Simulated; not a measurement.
# FeO2: single-point calculation (part 1 of 2)

- system: FeO2 (Cmcm, 6 atoms in the cell)
- method: DFT PBE, scalar-relativistic, plane waves, PAW, spin-polarised

The structure derives from a Materials Project entry. It belongs to a series of runs on one base structure; here: large parallel starting moments. Figures and captions count atoms from 1; the log counts them from 0 in places.

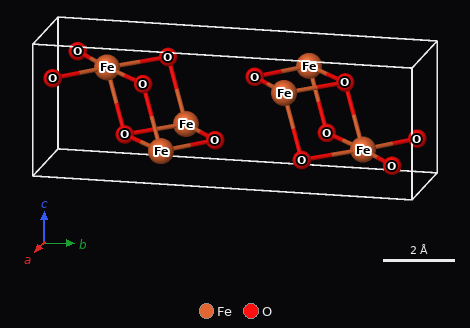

**Figure 1.** The structure (ball-and-stick view of the cell 2 times as large as that of the calculation, set on its symmetry axes, seen slightly off an axis). Near neighbours in the crystal (not all of them lie inside the picture): Fe has 6 O at 1.95 to 2.09 Å; O has 4 Fe at 2.02 to 2.09 Å; O has 2 Fe at 1.95 Å.

Input file
```yaml
crystal:
  lattice:
    - [1.522434, -5.56429, 0.0]
    - [1.522434, 5.56429, 0.0]
    - [0.0, 0.0, 3.897314]
  atoms:
    - { symbol: Fe, position: [0.337607, 0.662393, 0.75], spin: 5.0 }
    - { symbol: Fe, position: [0.662393, 0.337607, 0.25], spin: 5.0 }
    - { symbol: O, position: [0.709301, 0.290699, 0.75] }
    - { symbol: O, position: [0.290699, 0.709301, 0.25] }
    - { symbol: O, position: [0.947785, 0.052215, 0.75], spin: 2.5 }
    - { symbol: O, position: [0.052215, 0.947785, 0.25], spin: 2.5 }
basis:
  ecutwfc: 420
kpoints:
  mp_grid: { grid: [12, 12, 10] }
hamiltonian:
  xc: pbe
scf:
  occupations: { method: gaussian, width: 0.1 }
  lower_state_search: "off"
output:
  forces: true
  stress: true
  eigenvalues: true
  populations: true
  write_density: true
  write_potential: true
  elf: true
  volumetric_format: npy
magnetization:
  spin_polarized: true
```

Run on 1 thread of Arm Neoverse V2, 24 GiB of memory available, shared host.

Launch command:
```bash
dft run input.yaml --threads 1 --pin off --max-ram 2560MiB --backend cpu --events-out ev --progress --plain --runs-dir out
```

Output
```
Engine: dft, aarch64-unknown-linux-gnu
Pseudopotentials: kind: paw
Pseudopotential: Fe, paw, valence charge 16, recommended cutoff 420 eV (normal), Fe.paw
Pseudopotential: O, paw, valence charge 6, recommended cutoff 420 eV (normal), O.paw
Functional definition: PBE
  parameter kappa = 0.804
  parameter beta = 0.06672455060314922
  exchange = pbe_x(kappa = kappa, mu = beta*pi^2/3)
  correlation = pbe_c(beta = beta)
Crystal: 6 atoms, lattice volume = 66.030 Å³
Basis set: ecut = 420 eV, 1279 PW (Γ), exchange–correlation on 80×80×54 points (8 copies of the dense FFT grid, shifted against one another)
Bands: 43, of which v1, the nominal top of the filled ones, is band 28 counted from 1 (27 counted from 0)
Symmetry: 8 space group operations
Space group: Cmcm (ITA 63), of the structure as read, at distance tolerance 4.0e-5 Å
Magnetic group: BNS 63.457 (UNI 555), of the structure as read, at distance tolerance 4.0e-5 Å
k-points: 258 of 1440
Non-local potential: Fe, projectors of the file, l = 0: 3, l = 1: 2, l = 2: 3, l = 3: 1
Non-local potential: O, projectors of the file, l = 0: 2, l = 1: 2, l = 2: 1
PAW form: soft (Blöchl's): semilocal exchange-correlation on the pseudo side does not see the compensation charge
PAW one-centre angular grid: Fe, 590 points (default); XC on 64 Gauss nodes
PAW one-centre angular grid: O, 110 points (default); XC on 64 Gauss nodes
Initial density: superposition of atomic densities (chi_scale 0.1, normalization cell, long waves kept (reshape's long-wave potential 0.31 eV rms))
Starting moments: Σ|m| = 15 μB on 4 of 6 sites
Initial wavefunctions: pseudopotential atomic-orbital guess
Functional: x = pbe(κ = 0.804, μ = 0.2195149727645171), c = pbe(β = 0.06672455060314922)
SCF iter   1: F=—  HF=-11232.039089 eV  |F-HF|=—  |Δ(HF+E_count)|=         —  Δρ=4.48e-1 (↑1.98e-1 ↓4.48e-1)  dr2=2.02e2  dr2_m=3.56e1  M=5.649 μB ∫|m|=5.650 μB  β_m=0.30  ethr=3.10e-3  ⟨swp⟩=7.1  Hψ=86584  notcnv=0  defer=38
preconditioner: auto → Kerker (q_TF=auto, 2.654 Å⁻¹)  [metal: Δε(μ)=0.001 eV  Ē_g=14.885 eV  σ=0.100 eV  W_gap=0.01  n_scr=14 (ndim 8)  ℏωp=28.9 eV  f_vac=0.014  D(μ)=7.10/eV (n_scr^D=88)]
spin=Collinear: Kerker preconditioning applied to the charge; magnetization (m = ρ↑ − ρ↓) channel mixes plain (no charge-response kernel on spin).
SCF iter   2: F=—  HF=-11231.472207 eV  |F-HF|=—  |Δ(HF+E_count)|=   5.67e-1  Δρ=2.24e-1 (↑1.55e-1 ↓2.24e-1)  dr2=6.03e1  dr2_m=5.76e0  M=8.000 μB ∫|m|=8.142 μB  β_m=0.30  ethr=3.10e-3  ⟨swp⟩=4.0  Hψ=56839  notcnv=0  defer=2530
SCF iter   3: F=—  HF=-11225.126230 eV  |F-HF|=—  |Δ(HF+E_count)|=    6.35e0  Δρ=9.90e-2 (↑7.12e-2 ↓9.90e-2)  dr2=9.74e0  dr2_m=1.71e0  M=8.000 μB ∫|m|=8.084 μB  β_m=0.30  ethr=3.10e-3  ⟨swp⟩=3.2  Hψ=51198  notcnv=0  defer=2105
SCF iter   4: F=—  HF=-11225.355531 eV  |F-HF|=—  |Δ(HF+E_count)|=   2.29e-1  Δρ=1.06e-1 (↑7.17e-2 ↓1.06e-1)  dr2=1.26e1  dr2_m=2.88e0  M=6.589 μB ∫|m|=6.613 μB  β_m=0.30  ethr=3.10e-3  ⟨swp⟩=3.1  Hψ=48495  notcnv=0  defer=2115
SCF iter   5: F=—  HF=-11225.183975 eV  |F-HF|=—  |Δ(HF+E_count)|=   1.72e-1  Δρ=3.68e-2 (↑3.39e-2 ↓3.68e-2)  dr2=7.76e-1  dr2_m=6.13e-1  M=7.151 μB ∫|m|=7.192 μB  β_m=0.30  ethr=3.10e-3  ⟨swp⟩=2.0  Hψ=28189  notcnv=0  defer=2129
SCF iter   6: F=—  HF=-11225.340943 eV  |F-HF|=—  |Δ(HF+E_count)|=   1.57e-1  Δρ=4.30e-2 (↑1.78e-2 ↓4.30e-2)  dr2=1.50e0  dr2_m=3.43e-1  M=7.696 μB ∫|m|=7.713 μB  β_m=0.30  ethr=1.38e-3  ⟨swp⟩=2.2  Hψ=30610  notcnv=0  defer=2138
SCF iter   7: F=—  HF=-11225.395346 eV  |F-HF|=—  |Δ(HF+E_count)|=   5.44e-2  Δρ=4.08e-2 (↑3.26e-2 ↓4.08e-2)  dr2=1.54e0  dr2_m=5.07e-1  M=6.750 μB ∫|m|=6.793 μB  β_m=0.30  ethr=1.38e-3  ⟨swp⟩=2.1  Hψ=28834  notcnv=0  defer=2132
Mixer restart at iter 7: flushing history
spin-set hold released at iteration 7 (site moments contracting): the magnetisation degrees of freedom join the quasi-Newton model from the next iteration; the mixer history was flushed
SCF iter   8: F=—  HF=-11225.480011 eV  |F-HF|=—  |Δ(HF+E_count)|=   8.47e-2  Δρ=3.69e-2 (↑1.43e-2 ↓3.69e-2)  dr2=1.43e0  dr2_m=1.57e-1  M=7.416 μB ∫|m|=7.441 μB  β_m=0.25  ethr=1.38e-3  ⟨swp⟩=2.2  Hψ=32381  notcnv=0  defer=2130
SCF iter   9: F=—  HF=-11225.392999 eV  |F-HF|=—  |Δ(HF+E_count)|=   8.70e-2  Δρ=1.77e-2 (↑1.77e-2 ↓1.66e-2)  dr2=5.75e-2  dr2_m=1.63e-1  M=6.936 μB ∫|m|=6.978 μB  β_m=0.11  ethr=1.38e-3  ⟨swp⟩=2.0  Hψ=28324  notcnv=0  defer=2133
SCF iter  10: F=—  HF=-11225.420425 eV  |F-HF|=—  |Δ(HF+E_count)|=   2.74e-2  Δρ=1.50e-2 (↑1.50e-2 ↓1.35e-2)  dr2=3.99e-2  dr2_m=1.15e-1  M=6.871 μB ∫|m|=6.915 μB  β_m=0.21  ethr=1.03e-4  ⟨swp⟩=1.2  Hψ=21257  notcnv=0  defer=2129
SCF iter  11: F=—  HF=-11225.471707 eV  |F-HF|=—  |Δ(HF+E_count)|=   5.13e-2  Δρ=9.24e-3 (↑8.72e-3 ↓9.24e-3)  dr2=2.98e-2  dr2_m=4.46e-2  M=6.626 μB ∫|m|=6.682 μB  β_m=0.41  ethr=7.13e-5  ⟨swp⟩=2.5  Hψ=32425  notcnv=0  defer=2129
SCF iter  12: F=—  HF=-11225.495590 eV  |F-HF|=—  |Δ(HF+E_count)|=   2.39e-2  Δρ=5.18e-3 (↑5.18e-3 ↓4.49e-3)  dr2=1.69e-2  dr2_m=1.10e-2  M=6.300 μB ∫|m|=6.379 μB  β_m=0.70  ethr=5.32e-5  ⟨swp⟩=2.1  Hψ=34810  notcnv=0  defer=2137
SCF iter  13: F=—  HF=-11225.503989 eV  |F-HF|=—  |Δ(HF+E_count)|=   8.40e-3  Δρ=1.51e-3 (↑1.19e-3 ↓1.51e-3)  dr2=3.81e-4  dr2_m=8.38e-4  M=6.034 μB ∫|m|=6.124 μB  β_m=0.83  ethr=3.01e-5  ⟨swp⟩=2.0  Hψ=34281  notcnv=0  defer=2136
SCF iter  14: F=—  HF=-11225.504767 eV  |F-HF|=—  |Δ(HF+E_count)|=   7.78e-4  Δρ=9.18e-4 (↑9.18e-4 ↓6.97e-4)  dr2=2.00e-4  dr2_m=3.52e-4  M=5.988 μB ∫|m|=6.080 μB  β_m=0.92  ethr=6.80e-7  ⟨swp⟩=2.1  Hψ=34733  notcnv=0  defer=2134
SCF iter  15: F=—  HF=-11225.505530 eV  |F-HF|=—  |Δ(HF+E_count)|=   7.62e-4  Δρ=1.26e-3 (↑1.06e-3 ↓1.26e-3)  dr2=1.65e-3  dr2_m=4.01e-4  M=5.894 μB ∫|m|=5.991 μB  β_m=0.96  ethr=3.57e-7  ⟨swp⟩=2.2  Hψ=32638  notcnv=0  defer=2134  recentre
SCF iter  16: F=—  HF=-11225.505737 eV  |F-HF|=—  |Δ(HF+E_count)|=   2.07e-4  Δρ=7.64e-4 (↑5.12e-4 ↓7.64e-4)  dr2=1.25e-3  dr2_m=2.95e-5  M=5.870 μB ∫|m|=5.970 μB  β_m=0.81  ethr=3.57e-7  ⟨swp⟩=2.1  Hψ=33719  notcnv=0  defer=2134
SCF iter  17: F=—  HF=-11225.505729 eV  |F-HF|=—  |Δ(HF+E_count)|=   7.91e-6  Δρ=1.65e-4 (↑1.11e-4 ↓1.65e-4)  dr2=7.29e-5  dr2_m=1.90e-6  M=5.825 μB ∫|m|=5.929 μB  β_m=0.88  ethr=3.57e-7  ⟨swp⟩=2.0  Hψ=29304  notcnv=0  defer=2134
SCF iter  18: F=—  HF=-11225.505746 eV  |F-HF|=—  |Δ(HF+E_count)|=   1.71e-5  Δρ=2.25e-4 (↑2.25e-4 ↓1.94e-4)  dr2=1.58e-4  dr2_m=4.48e-6  M=5.820 μB ∫|m|=5.924 μB  β_m=0.88  ethr=1.30e-7  ⟨swp⟩=1.5  Hψ=23533  notcnv=0  defer=2134
SCF iter  19: F=—  HF=-11225.505745 eV  |F-HF|=—  |Δ(HF+E_count)|=   8.86e-7  Δρ=2.33e-4 (↑1.35e-4 ↓2.33e-4)  dr2=7.58e-5  dr2_m=6.01e-6  M=5.819 μB ∫|m|=5.923 μB  β_m=0.76  ethr=1.30e-7  ⟨swp⟩=1.0  Hψ=20228  notcnv=0  defer=2134
SCF iter  20: F=—  HF=-11225.505742 eV  |F-HF|=—  |Δ(HF+E_count)|=   3.49e-6  Δρ=5.66e-5 (↑3.54e-5 ↓5.66e-5)  dr2=3.42e-6  dr2_m=4.99e-7  M=5.817 μB ∫|m|=5.921 μB  β_m=0.81  ethr=1.30e-7  ⟨swp⟩=1.0  Hψ=19842  notcnv=0  defer=2134
SCF iter  21: F=—  HF=-11225.505742 eV  |F-HF|=—  |Δ(HF+E_count)|=   5.05e-8  Δρ=3.14e-5 (↑1.60e-5 ↓3.14e-5)  dr2=1.14e-6  dr2_m=1.23e-7  M=5.816 μB ∫|m|=5.920 μB  β_m=0.91  ethr=6.11e-9  ⟨swp⟩=1.1  Hψ=19775  notcnv=0  defer=2134
iter 22 met the thresholds in force, and the SCF goes on: an eigenvalue changes by 0.83 meV, over its tolerance of 0.50 meV (output.eigenvalues, Limitations)
SCF iter  22: F=-11225.505742 eV  HF=-11225.505742 eV  |F-HF|=4.77e-8  |Δ(HF+E_count)|=   2.66e-9  Δρ=8.58e-6 (↑5.42e-6 ↓8.58e-6)  dr2=6.48e-8  dr2_m=1.73e-8  M=5.817 μB ∫|m|=5.920 μB  β_m=0.95  ethr=1.79e-10  ⟨swp⟩=12.5  Hψ=141297  notcnv=0
iter 23 met the thresholds in force, and the SCF goes on: an eigenvalue changes by 0.57 meV, over its tolerance of 0.50 meV (output.eigenvalues, Limitations)
SCF iter  23: F=-11225.505742 eV  HF=-11225.505742 eV  |F-HF|=2.43e-8  |Δ(HF+E_count)|=   7.33e-9  Δρ=4.62e-6 (↑3.66e-6 ↓4.62e-6)  dr2=2.93e-8  dr2_m=3.30e-9  M=5.816 μB ∫|m|=5.920 μB  β_m=1.00  ethr=1.16e-10  ⟨swp⟩=5.7  Hψ=108699  notcnv=0
Mixer restart at iter 23: flushing history
SCF iter  24: F=-11225.505733 eV  HF=-11225.505742 eV  |F-HF|=8.78e-6  |Δ(HF+E_count)|=   4.25e-7  Δρ=7.92e-5 (↑4.84e-5 ↓7.92e-5)  dr2=9.36e-6  dr2_m=7.89e-7  M=5.815 μB ∫|m|=5.919 μB  β_m=1.00  ethr=5.23e-11  ⟨swp⟩=2.0  Hψ=34694  notcnv=0  κ⁻¹=1.0e0(r=1)
SCF iter  25: F=-11225.505742 eV  HF=-11225.505742 eV  |F-HF|=1.04e-7  |Δ(HF+E_count)|=   4.15e-7  Δρ=6.86e-6 (↑6.86e-6 ↓3.71e-6)  dr2=1.10e-7  dr2_m=2.64e-9  M=5.816 μB ∫|m|=5.920 μB  β_m=1.00  ethr=5.23e-11  ⟨swp⟩=2.0  Hψ=34698  notcnv=0  κ⁻¹=2.6e-3(r=2)
SCF iter  26: F=-11225.505742 eV  HF=-11225.505742 eV  |F-HF|=8.11e-10  |Δ(HF+E_count)|=   1.07e-8  Δρ=1.04e-6 (↑9.66e-7 ↓1.04e-6)  dr2=1.52e-9  dr2_m=3.13e-10  M=5.816 μB ∫|m|=5.920 μB  ethr=5.23e-11  ⟨swp⟩=6.6  Hψ=93783  notcnv=0
SCF 1 converged in 26 iterations: F = -11225.505742 eV  dr2 = 1.52e-9
  greatest PAW one-centre occupation: 1.001 electrons in one spin orbital (limit 2), on the Fe atom at site 1 (counted from 0), in its partial waves of l = 1
```

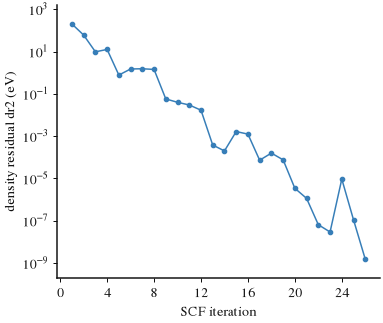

**Figure 2.** Convergence of the self-consistent field: density residual dr2 against the SCF iteration. The residual falls unevenly and jumps up by a factor of two or more 3 times on the way down.

Time and hardware: the PBE single point behind this (6 atoms in its input) took 3.1 min of wall time on one thread of Arm Neoverse V2. The machine was shared with other jobs. The program was a development build.
